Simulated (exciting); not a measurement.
# The Mg K edge of NaMgF₃ from the Bethe–Salpeter equation

NaMgF₃ (space group Pm3̄m, No. 221), with a = 3.951 Å. The absorbing Mg atom has six F at 1.98 Å as nearest neighbours. The Mg K edge comes from the Bethe–Salpeter equation on LDA bands in exciting, an all-electron program, with 23 empty bands on 4 × 4 × 4 k-points and a Lorentzian half width of 0.45 eV. The legend names which part of the interaction between the excited electron and the core hole is kept.

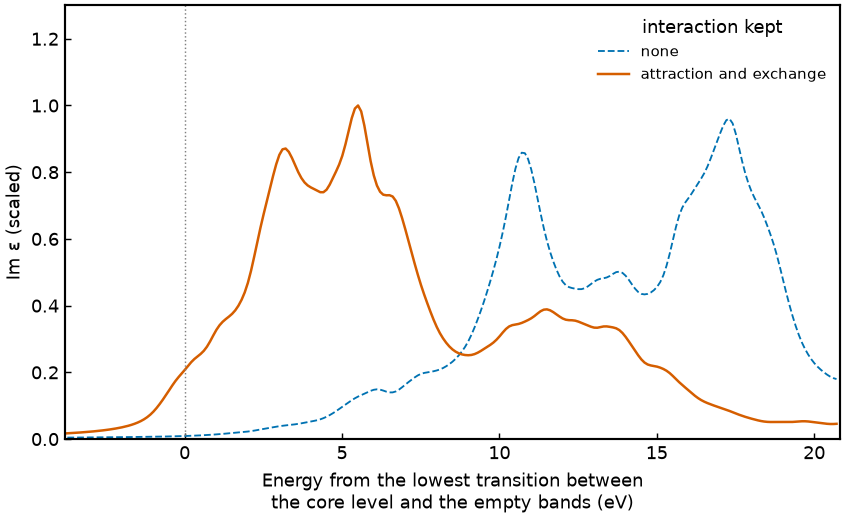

In the range drawn the curve without any interaction is highest at 17.3 eV, the one with the full interaction at 5.5 eV. Of the absorption drawn, the part below 3 eV rises from 1 to 19 %: the attraction between the electron and the hole moves weight down. The first bright line lies 0.8 eV below the plot's zero: there the electron is bound to the core hole, though the broadening merges the line with its neighbours. On 64 k-points such energies aren't converged. Leaving out the exchange part of the interaction changes the curve by at most 1 % of its height. With 64 k-points the small features at higher energy aren't all real. Absolute edge energies aren't given, since Kohn–Sham levels miss them by far. The structure is taken as given: this run doesn't tell whether it is the form that the compound takes at room conditions.

Values given without a source come from calculations.

Measured cost of this study's runs, whether or not they are used above (exciting, LDA, LAPW, NaMgF3, 5 atoms, k-mesh 4×4×4), on shared hosts:

| run | empty bands | hardware | runs | wall time |
| --- | --- | --- | --- | --- |
| SCF | – | 2 MPI ranks of Arm Neoverse V1 | 2 | 66 s each |
| core-level BSE | 23 | 2 MPI ranks of Arm Neoverse V1 | 1 | 25 min |
| independent-particle core spectrum, from stored matrix elements | 23 | 2 threads of Arm Neoverse V1 | 1 | 1.5 s |
| core-level BSE without exchange, from stored matrix elements | 23 | 2 threads of Arm Neoverse V1 | 1 | 22 s |

Each time is that of one step. Some steps read the files of earlier runs, which need not all be listed here.
